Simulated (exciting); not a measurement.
## Electron–core-hole interaction in the O K spectrum of TiO2 (Anatase)

How far do the exchange and direct terms reshape the O K edge of TiO2 (Anatase)? The measurement to meet: electron-yield XAS at XFEL on anatase nanoparticles, reported in Direct and real-time observation of hole transport dynamics in anatase TiO2 using X-ray free-electron laser (pmc:9085873, 2022), with first peak at 531 eV and second peak at 533.5 eV.

Program: exciting sodium. Level of theory: X-ray absorption, core-level Bethe-Salpeter equation, exchange and statically screened direct term, Tamm-Dancoff, all-electron LAPW+lo PBEsol. Results are calculated unless marked as measured.

## 1. The starting structure

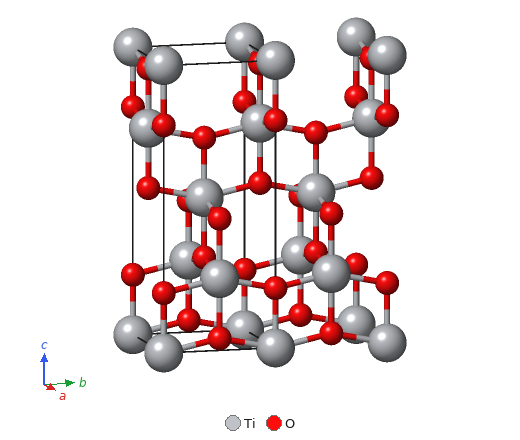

The cell as given, slightly off an axis (titanium light grey, oxygen red). 1×2×1 cells are drawn. This picture shows the conventional cell, with its axes. Some periodic images of atoms are drawn too.

Structure file:

```xyz
6
Lattice="-1.8921 1.8921 4.7573 1.8921 -1.8921 4.7573 1.8921 1.8921 -4.7573" Properties=species:S:1:pos:R:3 pbc="T T T"
Ti    0.0000    1.8921    2.3786
Ti    0.0000    0.0000    0.0000
O     0.0000    0.0000    7.5346
O     0.0000    1.8921    0.3987
O     0.0000    1.8921    4.3586
O     0.0000    0.0000    1.9800
```

Differences between curves are given as r.m.s. difference over r.m.s. height.

## 2. Ground state

The species files are the program's own, with muffin-tin radii set in the input.

input.xml

```
<input>
  <title>TiO2</title>
  <structure speciespath="." autormt="false" epslat="1.0e-5">
    <crystal>
      <basevect>-3.5755507997 3.5755507997 8.9899940910</basevect>
      <basevect>3.5755507997 -3.5755507997 8.9899940910</basevect>
      <basevect>3.5755507997 3.5755507997 -8.9899940910</basevect>
    </crystal>
    <species speciesfile="Ti.xml" rmt="2.055">
      <atom coord="0.7500000000 0.2500000000 0.5000000000"/>
      <atom coord="0.0000000000 0.0000000000 0.0000000000"/>
    </species>
    <species speciesfile="O.xml" rmt="1.490">
      <atom coord="0.7919000000 0.7919000000 0.0000000000"/>
      <atom coord="0.5419000000 0.0419000000 0.5000000000"/>
      <atom coord="0.9581000000 0.4581000000 0.5000000000"/>
      <atom coord="0.2081000000 0.2081000000 0.0000000000"/>
    </species>
  </structure>
  <groundstate do="fromscratch" xctype="GGA_PBE_SOL" ngridk="3 3 5" rgkmax="7" gmaxvr="14" nempty="8" swidth="0.001" maxscl="100" epsengy="1e-5"/>
</input>
```

On the command line:

```bash
OMP_NUM_THREADS=1 mpirun -n 4 exciting
```

Numbers of over 12 decimals in the logs are rounded to 6 here.

The log of the run:

```text
EXCITING SODIUM started
********************************************************************************
* Ground-state run starting from atomic densities                              *
********************************************************************************
+ Starting initialization                                                      +
[... lattice and species ...]
 Spin treatment                             :    spin-unpolarised
 Number of Bravais lattice symmetries       :      16
[...]
valence-band maximum at   11      0.0000  0.0000  0.4000
     conduction-band minimum at    1      0.0000  0.0000  0.0000
+ Self-consistent loop stopped                                                 +
 STATE.OUT is written
********************************************************************************
* Groundstate module stopped                                                   *
********************************************************************************
 Total time spent (seconds)                 :        74.09
| EXCITING SODIUM stopped                                                      =
[key lines of the parts left out:]
Total energy                               :     -2006.19526949
Fermi energy                               :         0.18639380
```

Elapsed: 75 s, on 4 MPI ranks of Arm Neoverse V2, shared host.

The mesh shows a gap of 2.08 eV. Core levels (Dirac, from the valence top):

```
atom  level  energy (eV)
  Ti  1s1/2      -4855.7
  Ti  2s1/2       -530.4
  Ti  2p1/2       -441.8
  Ti  2p3/2       -436.1
   O  1s1/2       -502.3
```

## 3. A richer basis for the empty states

Each species file gets more local orbitals, built from u and its energy derivative at 0.15 Ha and u at 0.9 Ha.

input.xml is that of step 2.

SPECIES.xml, added lines

```
<lo l="L">  <!-- L = 0, 1, 2 -->
  <wf matchingOrder="0" trialEnergy="0.1500" searchE="false"/>
  <wf matchingOrder="1" trialEnergy="0.1500" searchE="false"/>
  <wf matchingOrder="0" trialEnergy="0.9000" searchE="false"/>
</lo>
```

On the command line:

```bash
OMP_NUM_THREADS=1 mpirun -n 4 exciting
```

The log of the run:

```text
EXCITING SODIUM started
********************************************************************************
* Ground-state run starting from atomic densities                              *
********************************************************************************
+ Starting initialization                                                      +
[... lattice and species ...]
 Spin treatment                             :    spin-unpolarised
 Number of Bravais lattice symmetries       :      16
[...]
valence-band maximum at   11      0.0000  0.0000  0.4000
     conduction-band minimum at    1      0.0000  0.0000  0.0000
+ Self-consistent loop stopped                                                 +
 STATE.OUT is written
********************************************************************************
* Groundstate module stopped                                                   *
********************************************************************************
 Total time spent (seconds)                 :        82.30
| EXCITING SODIUM stopped                                                      =
[key lines of the parts left out:]
Total energy                               :     -2006.19821346
Fermi energy                               :         0.18714143
```

Run time: 84 s. Hardware: 4 MPI ranks.

Against the first ground state the total energy moves by -13 meV an atom and the gap by 0.00 eV.

## 4. Screening, kernels and BSE for O atom 3

The absorber has nearest neighbours 2 Ti at 1.93 Å, 1 Ti at 1.98 Å and 2 O at 2.47 Å (site symmetry 2mm).

input.xml: that of step 3 with these lines changed.

```diff
@@ -19,3 +19,20 @@
   </structure>
-  <groundstate do="fromscratch" xctype="GGA_PBE_SOL" ngridk="3 3 5" rgkmax="7" gmaxvr="14" nempty="8" swidth="0.001" maxscl="100" epsengy="1e-5"/>
+  <groundstate do="skip" xctype="GGA_PBE_SOL" ngridk="3 3 5" rgkmax="7" gmaxvr="14" nempty="8" swidth="0.001" maxscl="100" epsengy="1e-5"/>
+  <xs xstype="BSE" ngridk="3 3 5" ngridq="3 3 5" vkloff="0.097 0.273 0.493" rgkmax="7" nempty="39" gqmax="3" lmaxapwwf="5" lmaxemat="2" broad="0.01654" tevout="true">
+    <energywindow intv="18.091 19.708" points="439"/>
+    <screening screentype="full" nempty="60"/>
+    <BSE xas="true" xasspecies="2" xasatom="1" xasedge="K" bsetype="singlet" nstlxas="1 35"/>
+    <qpointset>
+      <qpoint>0 0 0</qpoint>
+    </qpointset>
+    <plan>
+      <doonly task="xsgeneigvec"/>
+      <doonly task="writepmatxs"/>
+      <doonly task="scrgeneigvec"/>
+      <doonly task="scrwritepmat"/>
+      <doonly task="screen"/>
+      <doonly task="scrcoulint"/>
+      <doonly task="exccoulint"/>
+    </plan>
+  </xs>
 </input>
```

input.xml for the last start (plan only)

```
  <plan>
    <doonly task="bse"/>
  </plan>
```

On the command line:

```bash
OMP_NUM_THREADS=1 mpirun -n 4 exciting
OMP_NUM_THREADS=4 exciting
```

The log of the run:

```text
| EXCITING SODIUM started for task xsgeneigvec ( 301)                          =
One-shot GS runs for BSE calculations
One-shot GS runs for k+qmt/2 grids
Info(xsgeneigvec): Generating eigenvectors for Q-point      1
Info(xsgeneigvec): Generation of eigenvectors finished
| EXCITING SODIUM started for task writepmatxs ( 320)                          =
Info(writepmatxs): Momentum matrix elements finished
| EXCITING SODIUM started for task scrgeneigvec ( 401)                         =
One-shot GS runs for BSE calculations
One-shot GS runs for k+qmt/2 grids
[...]
Info(setup_bse_block): Setting up RR part of hamiltonian
Info(setup_bse_block): Singlet spin state
Info(bse): Diagonalizing RR Hamiltonian (TDA)
Info(bse): Invoking Lapack routine ZHEEVR
      3150 eigen solutions found in the interval:
         i1=       1 i2=    3150
Info(bse): Writing excition energies and oscillator strengths to text file.
Info(makespectrum_dist): Making spectrum using formula for coupling with time reversed AR basis.
Info(makespectrum_dist): Using formalism for vanishing momentum transfer.
Info(writederived): Writing quantities derived from the macroscopic dielectric function.
Info(bselauncher): Spectrum finished for iqmt=  1
Info(bselauncher): All done for BSE type singlet
```

Run time: 38 min. Hardware: 4 MPI ranks.

Wall time by task: xsgeneigvec 16 s, writepmatxs 5.7 s, scrgeneigvec 15 s, scrwritepmat 4.5 s, screen 15 min, scrcoulint 17 min, exccoulint 4.9 min, bse 14 s.

The O K spectrum of O atom 3 (energy from the Kohn–Sham onset, core level to the lowest empty state found on the meshes used, 504.28 eV; the ground-state mesh sets it, and the shifted mesh has its lowest transition 0.13 eV above it; Im ε scaled to the maximum of the singlet run; cut below the end of the band set):

```
E (eV)  isotropic  ε ⊥ c  ε ∥ c
  -4.0       0.02   0.02   0.02
  -3.0       0.03   0.04   0.03
  -2.0       0.06   0.07   0.04
  -1.0       0.17   0.20   0.11
   0.0       0.96   1.16   0.56
   1.0       0.49   0.54   0.40
   2.0       0.39   0.33   0.50
   3.0       0.70   0.59   0.91
   4.0       0.31   0.28   0.38
   5.0       0.15   0.13   0.18
   6.0       0.13   0.12   0.15
   7.0       0.19   0.18   0.21
   8.0       0.31   0.30   0.33
   9.0       0.30   0.27   0.34
  10.0       0.22   0.22   0.23
  11.0       0.23   0.25   0.19
  12.0       0.27   0.30   0.22
  13.0       0.39   0.47   0.22
  14.0       0.48   0.50   0.44
  15.0       0.35   0.32   0.41
  16.0       0.23   0.21   0.27
  17.0       0.13   0.12   0.15
  18.0       0.13   0.13   0.14
  19.0       0.16   0.17   0.16
  20.0       0.21   0.19   0.24
  21.0       0.23   0.22   0.24
  22.0       0.19   0.19   0.19
  23.0       0.17   0.19   0.13
  24.0       0.15   0.16   0.13
  25.0       0.11   0.11   0.12
```

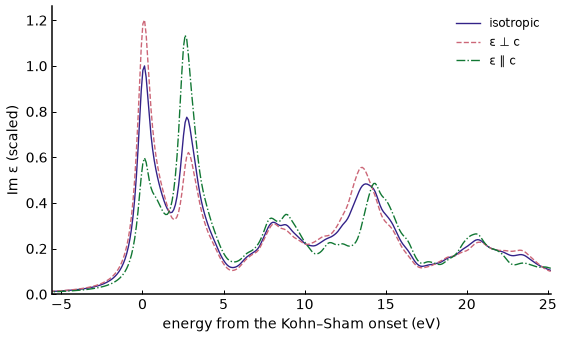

The O K edge of O atom 3.

Maxima (height): 0.1 eV (1.00), 2.7 eV (0.78), 8.0 eV (0.32), 13.8 eV (0.48) and 20.7 eV (0.24).

The Hamiltonian has 3150 rows. The lowest groups of eigenvalues and the brightest ones, on the scale above (the program counts from the shifted mesh's onset, 0.13 eV higher). Core spinors bring spin-forbidden partners, so dark means forbidden by spin or by symmetry, and the shifted mesh splits states that symmetry would keep together:

```
energy (eV)  states within 10 meV  relative strength
     -0.313                     2             0.0013
     -0.153                     2              0.048
     -0.012                     1               dark
      0.001                     1               0.14
      0.020                     1               dark
      0.049                     1               1.00
      0.087                     3               0.46
      0.109                     1               0.37
      2.625                     1               0.59
      2.738                     1               0.42
     13.514                     2               0.11
```

## 5. Independent particles

input.xml: that of step 4 with these lines changed.

```diff
@@ -23,3 +23,3 @@
     <screening screentype="full" nempty="60"/>
-    <BSE xas="true" xasspecies="2" xasatom="1" xasedge="K" bsetype="singlet" nstlxas="1 35"/>
+    <BSE xas="true" xasspecies="2" xasatom="1" xasedge="K" bsetype="IP" nstlxas="1 35"/>
     <qpointset>
@@ -28,9 +28,3 @@
     <plan>
-      <doonly task="xsgeneigvec"/>
-      <doonly task="writepmatxs"/>
-      <doonly task="scrgeneigvec"/>
-      <doonly task="scrwritepmat"/>
-      <doonly task="screen"/>
-      <doonly task="scrcoulint"/>
-      <doonly task="exccoulint"/>
+      <doonly task="bse"/>
     </plan>
```

On the command line:

```bash
OMP_NUM_THREADS=4 exciting
```

The log of the run:

```text
| EXCITING SODIUM started for task bse ( 445)                                  =
Info(bselauncher): Init time:    0.503779
Info(bselauncher): Setting up and diagonalizing BSE Hamiltonian.
Info(bselauncher): Using momentum transfer vectors from list :   1 to  1
Info(bselauncher): Distributing qmt-points over   1 processes.
Info(bselauncher): BSE type: IP
Info(bselauncher): Momentum transfer list index: iqmt=  1
Info(bselauncher): Momentum transfer: vqmtl=   0.000   0.000   0.000
Info(bse): Inspecting occupations...
Info(setranges_modxs): Number of non-reduced k-points:       45
[...]
highest unoccupied state:  59
  Opening gap with a scissor of:      0.000/H      0.000/eV
Info(select_transitions): Number of participating transitions:    3150
Info(bse): Selecting transitions...
Info(bse):bsegap (eV):   504.414213
Info(bse): IP requested, nothing much to do
Info(bse): Writing excition energies and oscillator strengths to text file.
Info(makespectrum_dist): Making spectrum using formula for coupling with time reversed AR basis.
Info(makespectrum_dist): Using formalism for vanishing momentum transfer.
Info(writederived): Writing quantities derived from the macroscopic dielectric function.
Info(bselauncher): Spectrum finished for iqmt=  1
Info(bselauncher): All done for BSE type IP
```

The job ended after 1.5 s (4 threads).

Maxima (height): 1.7 eV (0.54), 4.8 eV (0.61), 9.4 eV (0.28), 15.9 eV (0.54) and 21.4 eV (0.29); 1 lower ones aren't listed. The spectrum differs from the singlet run by 65 % r.m.s. Moving the earlier curve by +1.7 eV leaves 25 %. The highest maximum lies at 4.8 eV (0.61), against 0.1 eV (1.00).

## 6. Exchange alone

input.xml: that of step 5 with these lines changed.

```diff
@@ -23,3 +23,3 @@
     <screening screentype="full" nempty="60"/>
-    <BSE xas="true" xasspecies="2" xasatom="1" xasedge="K" bsetype="IP" nstlxas="1 35"/>
+    <BSE xas="true" xasspecies="2" xasatom="1" xasedge="K" bsetype="RPA" nstlxas="1 35"/>
     <qpointset>
```

On the command line:

```bash
OMP_NUM_THREADS=4 exciting
```

The log of the run:

```text
| EXCITING SODIUM started for task bse ( 445)                                  =
Info(bselauncher): Init time:    0.503459
Info(bselauncher): Setting up and diagonalizing BSE Hamiltonian.
Info(bselauncher): Using momentum transfer vectors from list :   1 to  1
Info(bselauncher): Distributing qmt-points over   1 processes.
Info(bselauncher): BSE type: RPA
Info(bselauncher): Momentum transfer list index: iqmt=  1
Info(bselauncher): Momentum transfer: vqmtl=   0.000   0.000   0.000
Info(bse): Inspecting occupations...
Info(setranges_modxs): Number of non-reduced k-points:       45
[...]
Info(setup_bse_block): Setting up RR part of hamiltonian
Info(setup_bse_block): Using RPA approximation
Info(bse): Diagonalizing RR Hamiltonian (TDA)
Info(bse): Invoking Lapack routine ZHEEVR
      3150 eigen solutions found in the interval:
         i1=       1 i2=    3150
Info(bse): Writing excition energies and oscillator strengths to text file.
Info(makespectrum_dist): Making spectrum using formula for coupling with time reversed AR basis.
Info(makespectrum_dist): Using formalism for vanishing momentum transfer.
Info(writederived): Writing quantities derived from the macroscopic dielectric function.
Info(bselauncher): Spectrum finished for iqmt=  1
Info(bselauncher): All done for BSE type RPA
```

The job ended after 14 s (4 threads).

Maxima (height): 1.8 eV (0.52), 4.9 eV (0.60), 15.9 eV (0.55), 21.5 eV (0.29) and 22.6 eV (0.28); 2 lower ones aren't listed. Against the independent-particle run the r.m.s. difference is 3 %.

## 7. Direct term alone

input.xml: that of step 6 with these lines changed.

```diff
@@ -23,3 +23,3 @@
     <screening screentype="full" nempty="60"/>
-    <BSE xas="true" xasspecies="2" xasatom="1" xasedge="K" bsetype="RPA" nstlxas="1 35"/>
+    <BSE xas="true" xasspecies="2" xasatom="1" xasedge="K" bsetype="triplet" nstlxas="1 35"/>
     <qpointset>
```

On the command line:

```bash
OMP_NUM_THREADS=4 exciting
```

The log of the run:

```text
| EXCITING SODIUM started for task bse ( 445)                                  =
Info(bselauncher): Init time:    0.503688
Info(bselauncher): Setting up and diagonalizing BSE Hamiltonian.
Info(bselauncher): Using momentum transfer vectors from list :   1 to  1
Info(bselauncher): Distributing qmt-points over   1 processes.
Info(bselauncher): BSE type: triplet
Info(bselauncher): Momentum transfer list index: iqmt=  1
Info(bselauncher): Momentum transfer: vqmtl=   0.000   0.000   0.000
Info(bse): Inspecting occupations...
[...]
Info(setup_bse_block): Setting up RR part of hamiltonian
Info(setup_bse_block): Triplet spin state
Info(bse): Diagonalizing RR Hamiltonian (TDA)
Info(bse): Invoking Lapack routine ZHEEVR
      3150 eigen solutions found in the interval:
         i1=       1 i2=    3150
Info(bse): Writing excition energies and oscillator strengths to text file.
Info(makespectrum_dist): Making spectrum using formula for coupling with time reversed AR basis.
Info(makespectrum_dist): Using formalism for vanishing momentum transfer.
Info(writederived): Writing quantities derived from the macroscopic dielectric function.
Info(bselauncher): Spectrum finished for iqmt=  1
Info(bselauncher): All done for BSE type triplet
```

Elapsed: 14 s, on 4 threads.

Maxima (height): 0.0 eV (1.03), 2.7 eV (0.79), 8.0 eV (0.32), 13.8 eV (0.48) and 20.7 eV (0.23). The spectrum differs from the singlet run by 4 % r.m.s.

## 8. The levels of theory side by side

```
      level  curve passes 0.15 (eV)  highest maximum (eV)  its height
         IP                     0.6                   4.8        0.61
        RPA                     0.6                   4.9        0.60
direct only                    -1.1                   0.0        1.03
    singlet                    -1.1                   0.1        1.00
```

```
E (eV)    IP   RPA  direct only  singlet
  -4.0  0.01  0.01         0.02     0.02
  -3.0  0.01  0.01         0.03     0.03
  -2.0  0.02  0.02         0.06     0.06
  -1.0  0.03  0.03         0.19     0.17
   0.0  0.08  0.07         1.02     0.96
   1.0  0.30  0.28         0.49     0.49
   2.0  0.53  0.52         0.40     0.39
   3.0  0.29  0.29         0.68     0.70
   4.0  0.46  0.44         0.30     0.31
   5.0  0.60  0.60         0.15     0.15
   6.0  0.21  0.21         0.13     0.13
   7.0  0.14  0.14         0.19     0.19
   8.0  0.18  0.17         0.32     0.31
   9.0  0.26  0.25         0.29     0.30
  10.0  0.28  0.27         0.22     0.22
  11.0  0.21  0.21         0.23     0.23
  12.0  0.21  0.20         0.27     0.27
  13.0  0.23  0.23         0.39     0.39
  14.0  0.32  0.32         0.47     0.48
  15.0  0.53  0.52         0.34     0.35
  16.0  0.53  0.54         0.22     0.23
  17.0  0.31  0.32         0.13     0.13
  18.0  0.18  0.18         0.13     0.13
  19.0  0.18  0.19         0.16     0.16
  20.0  0.20  0.20         0.21     0.21
  21.0  0.27  0.27         0.22     0.23
  22.0  0.27  0.28         0.19     0.19
  23.0  0.26  0.26         0.17     0.17
  24.0  0.26  0.27         0.14     0.15
  25.0  0.19  0.20         0.11     0.11
```

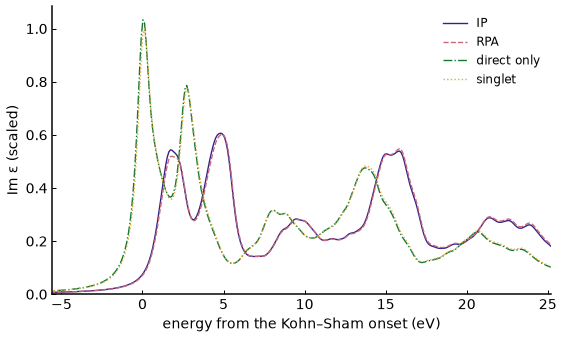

The spectrum at each level.

## 9. Against the measurement

The computed energies are raised by 26.6 eV, which puts the computed line on the measured first peak. Each other feature is matched to a computed maximum within 0.8 eV or a fifth of its distance from that line, whichever is more; this matching is ours and leans towards agreement, and the line to align on was chosen with computed spectra in view. The paper's table may not list every feature of the spectrum.

```
    feature  measured (eV)  BSE (eV)  its height  difference (eV)
 first peak            531     531.0        1.00              set
second peak          533.5     533.6        0.78              0.1
```

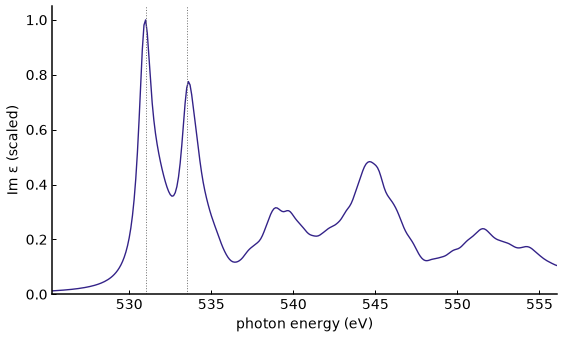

The shifted spectrum; dotted lines mark the measured features.

## 10. Results

| Item | Value |
| --- | --- |
| absorber and edge | O K, atom 3 |
| surroundings | nearest neighbours 2 Ti at 1.93 Å, 1 Ti at 1.98 Å and 2 O at 2.47 Å (site symmetry 2mm) |
| first bright state | 0.00 eV from the Kohn–Sham onset, on this mesh |
| highest maximum | 0.1 eV |
| cost of the BSE run | 38 min on 4 MPI ranks of Arm Neoverse V2, shared host; the last task ran on as many threads |

**Reading.** Against pmc:9085873, the one separation that can be compared is off by 0.1 eV. Is a core exciton bound? Undecided on this mesh: the first bright state (over 5 % of the brightest) lies at 0.00 eV from the Kohn–Sham onset and at -0.13 eV from the lowest bare transition of its own mesh; weaker or dark states reach down to -0.31 eV. Exchange alone changes the independent-particle spectrum by 3 % r.m.s. Leaving exchange out of the full kernel changes the spectrum by 4 % r.m.s. With 45 k points the binding energies are rough, and fine structure above the first lines is partly noise of the mesh. The kernel cutoff is low for a compact core orbital, so the effect of exchange is a lower bound. The zero comes from the unshifted 3×3×5 ground-state mesh; it is exact only where the band minimum lies on that mesh. The Kohn–Sham onset, 504 eV, is no photon energy: the scale needs a rigid shift. Bands and screening come from semilocal DFT, whose small gap overscreens. Vibrations and energy-dependent lifetimes are left out. The structure is a published determination, not relaxed.

[Banner, clock and machine lines of the logs are left out without a mark of their own.]

[Logs are printed without paths, hosts, clocks, repeated set-up lines and the standing remarks that a program may print on its own settings, such as how far it seeks lower states.]

[Hosts, paths, dates, database ids (printed as entryN), source tags and the programs' standing remarks are cut or masked in the printed files.]
